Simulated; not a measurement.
# C₃H₆BN: single points with varied inputs

Aim: run C₃H₆BN under a spread of inputs, and see what each costs and gives.

Program: an electronic-structure code, Gaussian basis. Level of theory: the settings change from run to run. These are calculated values, not measurements.

**1. The molecule**

The structure was relaxed beforehand with PBE0-D4 in a triple-zeta def2 set.

11 atoms, charge 0, spin multiplicity 1.

Atoms are counted from 1 here; the program's logs count them from 0.

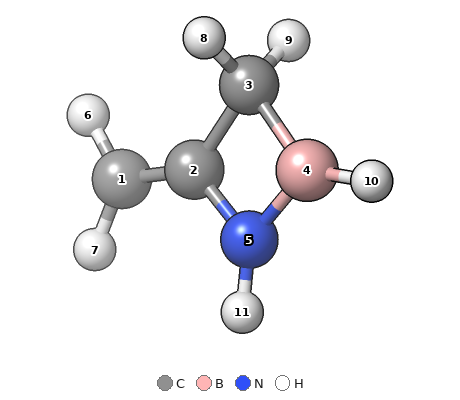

The structure; carbon grey, boron pink, nitrogen blue, hydrogen white; atoms are numbered from 1 in the order of the file.

**2. wB97M-V/cc-pVTZ**

Options: charge +1, multiplicity 2, coordinates scaled by 0.96, density fitting with cc-pVTZ-jkfit.

in.yaml reads:

```yaml
crystal:
  periodic: [false, false, false]
  atoms:
    - {symbol: C, position_ang: [-1.307681, 1.087802, 0.164065]}
    - {symbol: C, position_ang: [-0.332097, 0.287958, 0.000515]}
    - {symbol: C, position_ang: [0.434050, -0.613127, 0.858118]}
    - {symbol: B, position_ang: [1.183022, -0.899829, -0.449309]}
    - {symbol: N, position_ang: [0.382206, -0.025826, -1.101067]}
    - {symbol: H, position_ang: [-1.736528, 1.199379, 1.102996]}
    - {symbol: H, position_ang: [-1.698398, 1.644330, -0.623327]}
    - {symbol: H, position_ang: [-0.130553, -1.391645, 1.274900]}
    - {symbol: H, position_ang: [0.961859, -0.130371, 1.624234]}
    - {symbol: H, position_ang: [2.046798, -1.540228, -0.838298]}
    - {symbol: H, position_ang: [0.260011, 0.326935, -1.993050]}
basis:
  gaussian: {orbitals: cc-pVTZ, fitting: {mean_field: cc-pVTZ-jkfit}}
total_charge: 1
magnetization: {spin_polarized: true, initial_magnetization: 1}
hamiltonian: {xc: {name: wB97M-V}}
output: {forces: true}
```

Launch:

```
$ dft run in.yaml --threads 2 --pin off --events-out ev --progress --plain --max-ram 4352MiB
```

The log of the run, cut to the lines that bear on the results:

```text
Functional definition: wB97M-V
  name "wB97M-V"
  cite "Mardirossian & Head-Gordon, J. Chem. Phys. 144, 214110 (2016) doi:10.1063/1.4952647"
  cite "Becke, J. Chem. Phys. 107, 8554 (1997) doi:10.1063/1.475007"
  cite "Vydrov & Van Voorhis, J. Chem. Phys. 133, 244103 (2010) doi:10.1063/1.3521275"
  # Of w^i u^j: cxij and so on, Table III.
[...]
  gx(w, u) = 1 - cx + cx01*u + cx10*w
  gss(w, u) = css00 + css04*u^4 + css10*w + css20*w^2 + css43*w^4*u^3
  gos(w, u) = cos00 + cos10*w + (cos20 + cos21*u)*w^2 + (cos60 + cos61*u)*w^6
[...]
      + integral(e_c_pw_mod_opposite_spin*gos(b97_w_opposite, b97_u_opposite)) + vv10(b, c)
575 factors; integrals over basis functions are off by at most 6.7e-1 eV
575 factors; integrals over basis functions are off by at most 4.6e-7 eV
[...]
mean field -5364.71920948 eV, -197.1497946111 hartree, gradient 5.3e-5 eV, S^2 0.757330; 0 other end points of the search recorded, 0 dependent functions left out
[...]
reference -5364.71925406 eV, -197.1497962495 hartree; 18, 17 occupied and 216, 217 virtual orbitals, 575 factors
Total energy: -5364.71925406 eV, -197.1497962495 hartree
Atom 0 at    -1.307681     1.087802     0.164065 Å, force    -4.608135     3.871718     0.435099 eV/Å
Atom 1 at    -0.332097     0.287958     0.000515 Å, force     5.471765    -4.265713    -1.714020 eV/Å
Atom 2 at     0.434050    -0.613127     0.858118 Å, force     0.181696    -0.484978     1.183662 eV/Å
Atom 3 at     1.183022    -0.899829    -0.449309 Å, force     3.082058    -3.068404     1.441491 eV/Å
Atom 4 at     0.382206    -0.025826    -1.101067 Å, force    -3.004043     2.870680    -0.971144 eV/Å
Atom 5 at    -1.736528     1.199379     1.102996 Å, force    -0.763532     0.235387     1.538587 eV/Å
Atom 6 at    -1.698398     1.644330    -0.623327 Å, force    -0.704320     0.948843    -1.223621 eV/Å
Atom 7 at    -0.130553    -1.391645     1.274900 Å, force    -0.815782    -1.157091     0.698696 eV/Å
Atom 8 at     0.961859    -0.130371     1.624234 Å, force     0.767944     0.671226     1.205117 eV/Å
Atom 9 at     2.046798    -1.540228    -0.838298 Å, force     0.639634    -0.466847    -0.314377 eV/Å
Atom 10 at     0.260011     0.326935    -1.993050 Å, force    -0.247285     0.845179    -2.279491 eV/Å
Dipole moment:    -0.348516     0.353156    -0.185187 e Å
```

Run time: 14 s. Hardware: 2 threads of AMD EPYC 9B14, shared host; peak memory 0.85 GiB.

Largest force 7.147 eV/Å, ⟨S²⟩ 0.757.

**3. MP2/pcseg-2**

in.yaml reads:

```yaml
crystal:
  periodic: [false, false, false]
  atoms:
    - {symbol: C, position_ang: [-1.362168, 1.133127, 0.170901]}
    - {symbol: C, position_ang: [-0.345935, 0.299956, 0.000537]}
    - {symbol: C, position_ang: [0.452135, -0.638674, 0.893873]}
    - {symbol: B, position_ang: [1.232314, -0.937322, -0.468030]}
    - {symbol: N, position_ang: [0.398131, -0.026902, -1.146945]}
    - {symbol: H, position_ang: [-1.808884, 1.249353, 1.148955]}
    - {symbol: H, position_ang: [-1.769164, 1.712843, -0.649299]}
    - {symbol: H, position_ang: [-0.135993, -1.449630, 1.328021]}
    - {symbol: H, position_ang: [1.001937, -0.135803, 1.691910]}
    - {symbol: H, position_ang: [2.132081, -1.604405, -0.873227]}
    - {symbol: H, position_ang: [0.270844, 0.340557, -2.076094]}
basis:
  gaussian: {orbitals: pcseg-2}
hamiltonian: {xc: {name: HF}}
correlation: {method: mp2}
```

Same command.

The log of the run:

```text
Functional definition: HF
  name "HF"
  cite "Fock, Z. Phys. 61, 126 (1930) doi:10.1007/BF01340294"
  parent pbe
  exchange = exact_x
  correlation = 0
1383 factors; integrals over basis functions are off by at most 1.0e-3 eV
mean field evaluation 1: about -5336.3431 eV, gradient 4.1e1 eV
mean field evaluation 2: about -5336.6171 eV, gradient 4.1e1 eV
mean field evaluation 4: about -5340.9940 eV, gradient 4.8e0 eV
mean field evaluation 8: about -5341.0673 eV, gradient 3.1e-1 eV
mean field -5341.06770752 eV, -196.2806179456 hartree, gradient 1.8e-6 eV, S^2 0.000000; 0 other end points of the search recorded, 0 dependent functions left out
5 core orbitals not correlated: weight in the atoms' cores, before any rotation towards them, 1.000 or more for the frozen orbitals, at most 0.000 for the correlated occupied ones
reference -5341.06770752 eV, -196.2806179456 hartree; 13, 13 occupied and 216, 216 virtual orbitals, 1383 factors
second order -21.23746336 eV of doubles, -0.00000000 eV of singles
Total energy: -5362.30517087 eV, -197.0610803286 hartree
```

It took 3 s on 2 threads of AMD EPYC 9B14, shared host; peak memory 0.54 GiB.

**4. revPBE0/aug-pcseg-2**

Options: charge +1, multiplicity 2, D3(BJ) with three-body dispersion.

in.yaml, as its differences from that of step 3:

```diff
@@ -15,4 +15,6 @@
 basis:
-  gaussian: {orbitals: pcseg-2}
-hamiltonian: {xc: {name: HF}}
-correlation: {method: mp2}
+  gaussian: {orbitals: aug-pcseg-2}
+total_charge: 1
+magnetization: {spin_polarized: true, initial_magnetization: 1}
+hamiltonian: {xc: {name: revPBE0}, dispersion: d3bjatm}
+output: {forces: true}
```

Same command.

The log of the run, cut to the lines that bear on the results:

```text
Functional definition: revPBE0
  name "revPBE0"
  cite "Zhang & Yang, Phys. Rev. Lett. 80, 890 (1998) doi:10.1103/PhysRevLett.80.890"
  cite "Adamo & Barone, J. Chem. Phys. 110, 6158 (1999) doi:10.1063/1.478522"
  cite "Perdew, Burke & Ernzerhof, Phys. Rev. Lett. 77, 3865 (1996) doi:10.1103/PhysRevLett.77.3865"
[...]
1354 factors; their error is unknown
[...]
mean field -5365.80173401 eV, -197.1895766538 hartree, gradient 1.3e-5 eV, S^2 0.759153; 0 other end points of the search recorded, 0 dependent functions left out
[...]
reference -5365.80178189 eV, -197.1895784135 hartree; 18, 17 occupied and 350, 351 virtual orbitals, 1354 factors
Total energy: -5366.26993596 eV, -197.2067827581 hartree
Atom 0 at    -1.362168     1.133127     0.170901 Å, force    -2.769228     2.363505     0.129148 eV/Å
Atom 1 at    -0.345935     0.299956     0.000537 Å, force     4.540803    -3.396309    -1.941026 eV/Å
Atom 2 at     0.452135    -0.638674     0.893873 Å, force    -0.044947     0.004812     0.123399 eV/Å
Atom 3 at     1.232314    -0.937322    -0.468030 Å, force     1.509652    -1.618352     1.122808 eV/Å
Atom 4 at     0.398131    -0.026902    -1.146945 Å, force    -2.837705     2.253269     0.739319 eV/Å
Atom 5 at    -1.808884     1.249353     1.148955 Å, force    -0.029261     0.008224     0.061491 eV/Å
Atom 6 at    -1.769164     1.712843    -0.649299 Å, force    -0.052114     0.046874    -0.006750 eV/Å
Atom 7 at    -0.135993    -1.449630     1.328021 Å, force    -0.018109     0.044166     0.013124 eV/Å
Atom 8 at     1.001937    -0.135803     1.691910 Å, force    -0.048469     0.008912     0.003355 eV/Å
Atom 9 at     2.132081    -1.604405    -0.873227 Å, force    -0.230154     0.183118     0.058808 eV/Å
Atom 10 at     0.270844     0.340557    -2.076094 Å, force    -0.020468     0.101781    -0.303677 eV/Å
Dipole moment:    -0.326049     0.331810    -0.178367 e Å
```

Run time: 17 s. Hardware: 2 threads of AMD EPYC 9B14, shared host; peak memory 0.88 GiB.

Largest force 5.993 eV/Å, ⟨S²⟩ 0.759.

**5. SVWN5/6-31++G****

Options: charge +1, multiplicity 2, atoms shaken by 0.15 Å, a point charge of -1.00 e beside it, relativity set to none, the search for lower states set to light.

in.yaml reads:

```yaml
crystal:
  periodic: [false, false, false]
  atoms:
    - {symbol: C, position_ang: [-1.540043, 0.818368, -0.156040]}
    - {symbol: C, position_ang: [-0.339405, 0.338284, 0.132085]}
    - {symbol: C, position_ang: [0.096500, -0.834348, 1.064553]}
    - {symbol: B, position_ang: [1.314113, -0.959519, -0.375855]}
    - {symbol: N, position_ang: [0.506199, -0.167902, -1.066640]}
    - {symbol: H, position_ang: [-1.715254, 1.386395, 1.106646]}
    - {symbol: H, position_ang: [-1.685237, 1.665988, -0.654243]}
    - {symbol: H, position_ang: [0.117720, -1.535831, 1.530647]}
    - {symbol: H, position_ang: [0.793277, -0.020770, 1.644072]}
    - {symbol: H, position_ang: [2.265953, -1.528085, -1.024888]}
    - {symbol: H, position_ang: [0.063706, 0.671822, -2.371515]}
basis:
  gaussian: {orbitals: "6-31++G**", point_charges: [{charge: -1.00, position_ang: [6.541, -0.145, -0.242]}]}
total_charge: 1
magnetization: {spin_polarized: true, initial_magnetization: 1}
hamiltonian: {xc: {name: SVWN5}, pseudopotentials: {relativity: none}}
scf: {lower_state_search: light}
output: {forces: true}
```

The command is unchanged.

The log of the run, cut to the lines that bear on the results:

```text
Functional definition: SVWN5
  name "SVWN5"
  cite "Dirac, Proc. Camb. Phil. Soc. 26, 376 (1930) doi:10.1017/S0305004100016108"
  cite "Slater, Phys. Rev. 81, 385 (1951) doi:10.1103/PhysRev.81.385"
  cite "Vosko, Wilk & Nusair, Can. J. Phys. 58, 1200 (1980) doi:10.1139/p80-159"
[...]
1319 factors; their error is unknown
[...]
mean field -5308.68099817 eV, -195.0904283296 hartree, gradient 1.2e-5 eV, S^2 0.752520; 4 other end points of the search recorded, 0 dependent functions left out
[...]
reference -5308.68107857 eV, -195.0904312841 hartree; 18, 17 occupied and 113, 114 virtual orbitals, 1319 factors
Total energy: -5308.68107857 eV, -195.0904312841 hartree
Atom 0 at    -1.540043     0.818368    -0.156040 Å, force     0.087038     0.927653     7.553046 eV/Å
Atom 1 at    -0.339405     0.338284     0.132085 Å, force    -1.166865    -5.917311    -1.326193 eV/Å
Atom 2 at     0.096500    -0.834348     1.064553 Å, force     4.772868    21.235413   -11.442817 eV/Å
Atom 3 at     1.314113    -0.959519    -0.375855 Å, force     1.406414    -1.551525    -0.642153 eV/Å
Atom 4 at     0.506199    -0.167902    -1.066640 Å, force    -2.803134     4.623616    -1.970532 eV/Å
Atom 5 at    -1.715254     1.386395     1.106646 Å, force    -0.367091    -1.998869    -2.987966 eV/Å
Atom 6 at    -1.685237     1.665988    -0.654243 Å, force    -1.055341     3.492475    -3.618102 eV/Å
Atom 7 at     0.117720    -1.535831     1.530647 Å, force    -1.657406   -16.325916    10.086131 eV/Å
Atom 8 at     0.793277    -0.020770     1.644072 Å, force    -0.165279    -1.964094    -0.580970 eV/Å
Atom 9 at     2.265953    -1.528085    -1.024888 Å, force    -0.342756     0.063488     1.489482 eV/Å
Atom 10 at     0.063706     0.671822    -2.371515 Å, force     1.659367    -2.556592     3.449411 eV/Å
Dipole moment:     0.433747     0.168387    -0.201714 e Å
```

Run time: 2.7 s. Hardware: 2 threads of AMD EPYC 9B14, shared host.

Largest force 24.590 eV/Å, ⟨S²⟩ 0.753.

(Continued in part 2 of 2.)
